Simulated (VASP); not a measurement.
# How the atoms of MnF₂ vibrate

MnF₂ in the tetragonal space group P4₂/mnm; a = 4.969 Å and c = 3.352 Å. Drawn are three of the zone-centre modes. The arrows give direction and relative size of each atom's displacement. Modes computed with PBE+U in VASP (4 × 4 × 6 k-points), at the computed lattice constants.

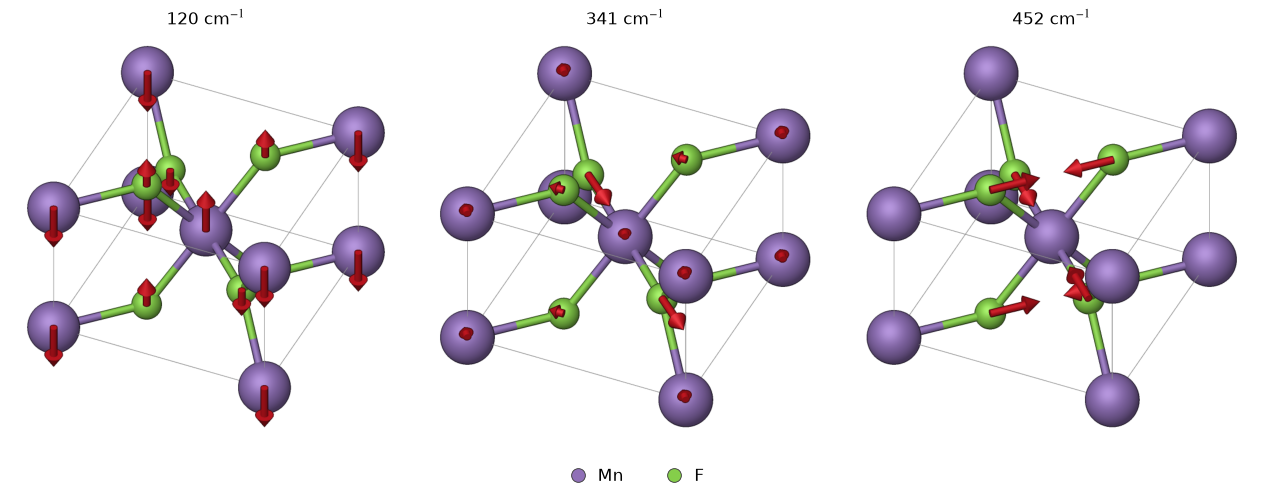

- The mode at 120 cm⁻¹: Mn has 77 % of the kinetic energy.
- The mode at 341 cm⁻¹ is twofold, so the motion can also point elsewhere; in it F has 83 % of the kinetic energy.
- The mode at 452 cm⁻¹: only F atoms move.

The run is spin-polarised.

Run time: 1.9 min on 8 MPI ranks of Intel Xeon 6975P-C (Granite Rapids), shared host (VASP, finite displacements, PBE+U, spin-polarised, MnF2, 6 atoms, k-mesh 4×4×6, cutoff 520 eV).
